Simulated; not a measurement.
# The substitutional impurity N_Cl in KCl (Fm-3m) at charge 0, part 2 of 2

One charge state (0) of a substitutional impurity in KCl (Fm-3m), run in a cell of 54 host atoms with 1 Cl taken out and 1 N put in.

Plane-wave PAW DFT, PBEsol; relaxation and single points of a defect supercell.

So far: The starting structure; Geometry, PBEsol.

## 2. Geometry, PBEsol (continued)

Level of this step: plane-wave PAW DFT, PBEsol; relaxation of all atoms of a defect supercell.

Step by step:

```tsv
step	energy less that of the first step (eV)	largest force component (eV/Å)
1	0.0000	0.2153
2	-0.1531	0.0599
3	-0.1773	0.0084
```

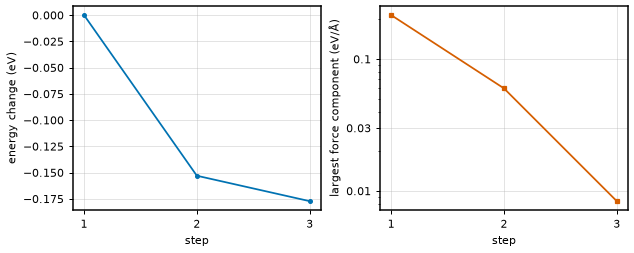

Energy and largest force along the relaxation.

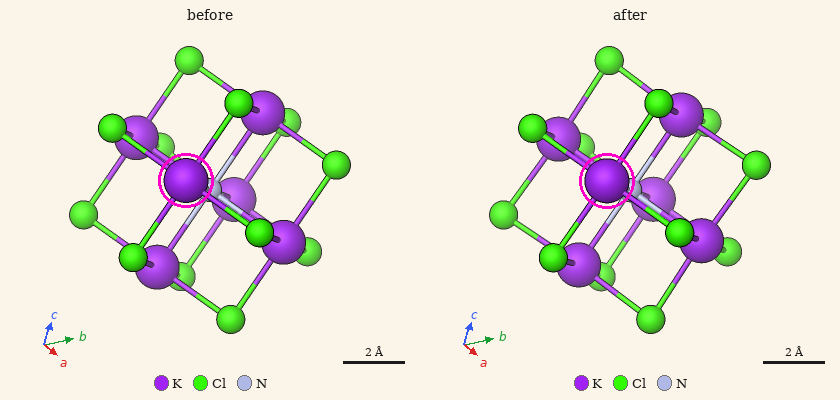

Before and after: the atoms that start within 5 Å of the centre. K47, which moves most, is ringed if it is among them.

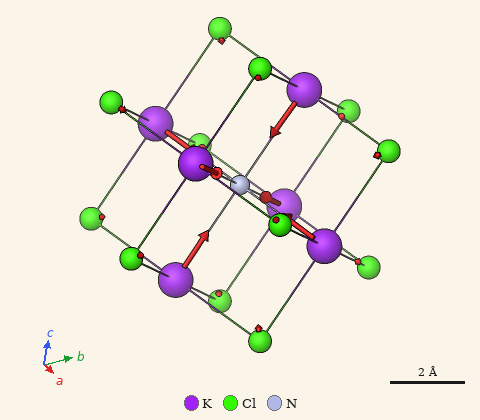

Displacements in the relaxation from the typed sites near the centre, exaggerated, the mean shift taken out; the longest in the cell stands for 0.10 Å.

The atoms that moved most (Å, from the sites as typed, ahead of the random displacement, the mean shift of all atoms taken out):

```tsv
atom	dx	dy	dz	length
K47	0.001	-0.104	0.002	0.104
K51	0.001	-0.001	-0.102	0.102
K33	0.000	0.101	0.001	0.101
K45	0.100	-0.002	-0.002	0.100
K35	-0.098	0.002	-0.002	0.098
K29	0.000	0.000	0.098	0.098
Cl14	0.000	0.030	-0.001	0.030
Cl6	0.002	0.002	0.028	0.028
```

The largest force component ends at 0.0084 eV/Å, within the tolerance of 0.02 eV/Å. The energy fell by 0.18 eV, counted from the randomly displaced start.

Neighbours of N28 at the end:

```tsv
atom	distance (Å)
K33	3.017
K51	3.018
K45	3.019
K47	3.021
K29	3.025
K35	3.026
Cl44	4.394
Cl32	4.395
Cl10	4.395
Cl26	4.397
Cl34	4.397
Cl16	4.398
Cl24	4.399
Cl22	4.400
Cl40	4.400
Cl12	4.401
```

## 3. Levels and charges at this geometry

The relaxed structure is kept and the sampling changed to a 2×2×2 shifted mesh. This run also reports how far each state near the gap is spread.

The sampling is now a 2×2×2 shifted mesh.

q0.point/input.yaml reads:

```yaml
crystal:
  checkpoint: "../q0.relax_smeared.run"
  host: checkpoint
basis:
  ecutwfc: 420
  xc_grid: 2
hamiltonian:
  xc: pbesol
kpoints:
  mp_grid: { grid: [2, 2, 2], shift: [0.5, 0.5, 0.5] }
scf:
  occupations: { method: fermi_dirac, width: 0.01 }
  max_iter: 100
output:
  forces: true
  eigenvalues: true
  charged_corrections:
    epsilon: 2.38
    static_epsilon: 5.25
    defect_position: [0.5, 0.5, 0.5]
  eigenstates: { localisation: true }
  populations: true
  band_densities: [{ bands: [v1, v1] }, { bands: [c1, c1] }]
  write_density: true
  write_potential: true
  volumetric_format: npy
checkpoint:
  read: "../q0.relax_smeared.run"
  write: "../q0.point.run"
  compress: false
  write_wavefunctions: false
  write_every: 100000
```

The run is started by

```console
$ dft run input.yaml --threads 4 --pin off --max-ram 14131MiB --backend cpu --events-out ev --progress --plain --runs-dir out
```

Numbers of over 12 decimals in the logs are rounded to 6 here.

The program printed:

```text
[...]
crystal.checkpoint: the structure is that of <dir>, a `relax` run, at its step 3: its result, under pbesol at a charge of 0 e; 54 atoms read, 0 with a starting moment; crystal.structure_sha256 for this input is
[...]
Crystal: 54 atoms, lattice volume = 1642.389 Å³
Basis set: ecut = 420 eV, 32143 PW (Γ), exchange–correlation on 180×180×180 points (8 copies of the dense FFT grid, shifted against one another)
Bands: 269, of which v1, the nominal top of the filled ones, is band 215 counted from 1 (214 counted from 0)
Symmetry: 1 space group operations
[...]
k-points: 4 of 8 (time reversal used)
[...]
Stability of the state it starts from, as read at its close in the unpolarized treatment: not read negative (Ritz values of 1 − χ₀K, real part plus size of imaginary part, from 1.1 to 1.1, by its mixing steps under no symmetry)
[...]
iter 1 solved again at ethr=2.40e-6 eV; its pass at ethr=3.10e-3 eV (dr2=1.03e-2 eV) is discarded
[...]
SCF iter  29: F=-68989.362284 eV  HF=-68989.362284 eV  |F-HF|=2.57e-8  |Δ(HF+E_count)|=   2.41e-7  Δρ=1.75e-6  dr2=7.05e-8  ethr=2.33e-11  ⟨swp⟩=12.2  Hψ=8133  notcnv=0
SCF 1 converged in 29 iterations: F = -68989.362284 eV  dr2 = 7.05e-8
[...]
SCF converged after 29 iterations
Free energy (F): -68989.362284 eV
[...]
Internal energy: -68989.324350 eV  (E = F + TS)
E sigma→0 (E₀):  -68989.343317 eV
Entropy (-TS):   -0.037934 eV (-0.702 meV/atom)
Fermi energy:    2.407010 eV
[...]
--- Forces (eV/Å), atoms counted from 1 ---
  atom   1  K      0.00431520     0.00249213    -0.00107352
  atom   2  Cl     0.00530749     0.00068245     0.00382226
  [... 9 atoms left out ...]
  atom  12  Cl     0.00378867    -0.00021641    -0.00317766
  [... 11 atoms left out ...]
  atom  24  Cl    -0.00202106     0.00299929    -0.00624916
  [... 3 atoms left out ...]
  atom  28  N      0.00269909     0.00387899    -0.00123069
  atom  29  K     -0.00025997    -0.00060096     0.00150807
  [... 3 atoms left out ...]
  atom  33  K     -0.00137801    -0.00008189    -0.00255834
  atom  34  Cl     0.00806173     0.00185150     0.00212464
  atom  35  K     -0.00064204    -0.00370563     0.00349022
  [... 9 atoms left out ...]
  atom  45  K     -0.00199358     0.00242848     0.00393784
  [... 1 atom left out ...]
  atom  47  K     -0.00393196     0.00610068    -0.00181405
  [... 3 atoms left out ...]
  atom  51  K     -0.00267806     0.00029438     0.00308086
  [... 3 atoms left out ...]
  max |Σ_I F_I| component: 4.12e-5 eV/Å
--- Band table (eV) ---
[...]
[... further k-points left out ...]
--- Löwdin populations: 54 sites ---
  site symbol       q [e]
     0      K      8.2403
     1     Cl      7.7000
  [... 9 atoms left out ...]
    11     Cl      7.6984
  [... 11 atoms left out ...]
    23     Cl      7.6984
  [... 3 atoms left out ...]
    27      N      5.7090
    28      K      8.2394
  [... 3 atoms left out ...]
    32      K      8.2393
    33     Cl      7.6984
    34      K      8.2393
  [... 9 atoms left out ...]
    44      K      8.2394
  [... 1 atom left out ...]
    46      K      8.2393
  [... 3 atoms left out ...]
    50      K      8.2393
  [... 3 atoms left out ...]
  spilling = 0.003785 (of n_electrons = 430.000000)
--- Band densities, each state counted as filled ---
  window                                       electrons  max residual (eV)  cut levels
  bands: [v1, v1]                               2.000000             3.3e-9           4
  bands: [c1, c1]                               2.000000             3.3e-9           4
```

It took 5.2 min on 4 threads of Arm Neoverse V1, shared host; peak memory 7.2 GiB.

Reading the cycles: dr2 is the Hartree energy of the density residual (eV), the measure of convergence; HF is the Harris–Foulkes estimate of the energy, which meets the free energy F at convergence.

Under PBEsol at a 2×2×2 shifted mesh the largest force component on this structure is 0.01 eV/Å.

From eigenstates.tsv, first k-point; energies on the run's zero. The participation number counts the atoms that a state is spread over, of 54; bands count from 0.

```tsv
spin	band	energy (eV)	occupation	participation	largest share on	share
both	210	0.787	2.00	26.8	Cl38	0.05
both	211	0.855	2.00	26.9	Cl42	0.05
both	212	0.855	2.00	26.9	Cl6	0.05
both	213	2.399	1.36	1.2	N28	0.90
both	214	2.403	1.21	1.2	N28	0.90
both	215	2.403	1.21	1.2	N28	0.90
both	216	6.159	0.00	53.8	K1	0.02
both	217	7.266	0.00	53.9	K1	0.02
both	218	7.550	0.00	52.2	K53	0.03
both	219	7.572	0.00	52.5	K17	0.02
both	220	7.572	0.00	52.5	K11	0.02
```

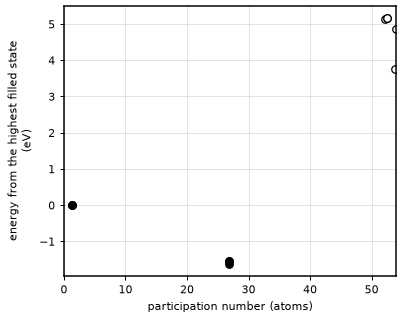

States next to the filling edge at the first k-point: energy against spread. Filled marks are occupied, open marks empty.

Löwdin populations of the atoms near the centre, and their excess over far atoms of the same element, which can also hold differences between inequivalent host sites (the log counts sites from 0):

```tsv
atom	distance from the centre (Å)	electrons	excess
N28	0.01	5.709	-
K47	3.02	8.239	-0.001
K51	3.02	8.239	-0.001
K33	3.02	8.239	-0.001
K35	3.02	8.239	-0.001
K45	3.02	8.239	-0.001
K29	3.02	8.239	-0.001
Cl34	4.39	7.698	-0.001
```

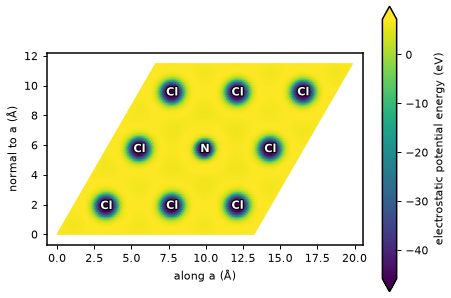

Electrostatic potential energy in the ac plane at fractional y = 0.500, through the centre, with atoms of Cl and N within 0.45 Å of it. With pseudopotentials it is smooth inside the atoms' cores, unlike the true potential.

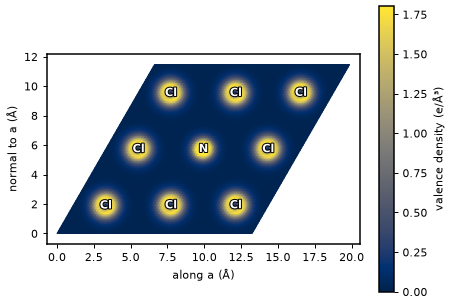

Valence density in the ac plane at fractional y = 0.500, through the centre, with atoms of Cl and N within 0.45 Å of it. It is the smooth field of the valence electrons, not physical close to the nuclei.

From the caveats of place-levels on the PBEsol run of this state at a 2×2×2 shifted mesh, each cut to its opening words:

- charge 0: its alignment with the host at atomic sites is doubtful: the cell is too small to show whether the defect's potential has decayed: take a larger one

## 4. Results

```
charge                                                                 : 0
total moment                                                           : none, the run has no spin polarisation
energy over the lowest state of this charge, uncorrected               : 1.27 eV
energy gained in the first finished relaxation of this state as set up : 0.18 eV, from the randomly displaced start
largest displacement from the ideal sites                              : 0.10 Å
neighbours of N28                                                      : K 3.02, K 3.02, K 3.02, K 3.02, K 3.02, K 3.03 Å
move of N28 off its site                                               : 0.00 Å
states at the filling edge                                             : filled in part
```

**Reading.** At charge 0 the cell relaxes by 0.18 eV from its start (a figure that depends in part on that start) in its first finished relaxation; after the last one (PBEsol) atoms stand up to 0.10 Å from the ideal sites. place-levels (PBEsol) holds charge 0 at 2 μB (lowest) and 0 μB (1.27 eV over the lowest), and puts (0/−1) at 3.79 eV above the valence top, with a gap of 5.10 eV. Another run of this charge, with another spin or start, lies 1.27 eV lower under PBEsol at a 2×2×2 shifted mesh, so this is not the ground state. The energy fell by 0.177 eV from the randomly displaced start; against the sites as typed, K47 ends farthest off, by 0.10 Å, once the mean shift is taken out. Under PBEsol at a 2×2×2 shifted mesh, some levels at the filling edge are filled in part, under a smearing of 0.01 eV. Fixed occupations did not converge here, and a width of 0.01 eV did. Keep in mind: PBEsol makes the gap too small and tends to spread out bound carriers.

[Logs are printed without paths, hosts, clocks, repeated set-up lines and the standing remarks that a program may print on its own settings, such as how far it seeks lower states.]

[Hosts, paths, dates, database ids (printed as entryN), source tags and the programs' standing remarks are cut or masked in the printed files.]

[A defect's name tells the site on which it was built; relaxed atoms can leave that site.]

[For some hosts the program warned that the k-mesh of the response run may be too coarse for force constants and the static dielectric constant; such warnings are not shown here.]
